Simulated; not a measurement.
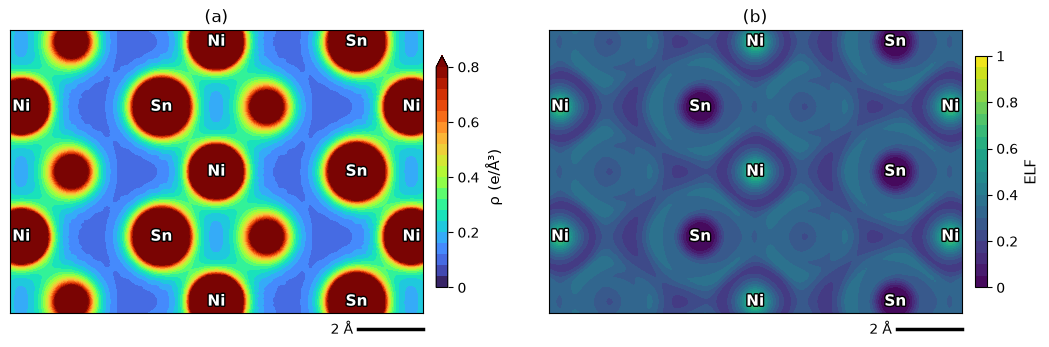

Figure. Ni3Sn4. (a) valence electron density; (b) ELF on the (001) plane of the conventional cell.

Space group C2/m; computed without spin polarisation.

The calculation used DFT PBEsol, scalar-relativistic, plane waves, PAW.

The density is the valence pseudo-density of a PAW calculation; it isn't the true density close to the nuclei.

Question: Describe what can be read from this map.

Answer: The plane passes through Ni and Sn nuclei.
Atoms just off the plane (Sn, 0.7 Å away) can leave unmarked features too.
Ni–Sn (2.64 Å): ρ at the midpoint is about 0.32 e/Å³; the ELF is about 0.35 at the midpoint.
Between the atoms the lowest density in this plane is 0.1 e/Å³.
The features right at Ni lie inside the PAW spheres, where the map follows smoothed inner orbitals and isn't to be read closely.

Question: Does the calculation make it a metal, or give it a gap?

Answer: It is gapless in this calculation (a metal or semimetal).

A run of the PBEsol single point behind this (7 atoms in its input) took 84 s of wall time on 2 threads of Arm Neoverse V2, with a peak memory of 1.3 GiB. The host was shared, and the program was a development build.
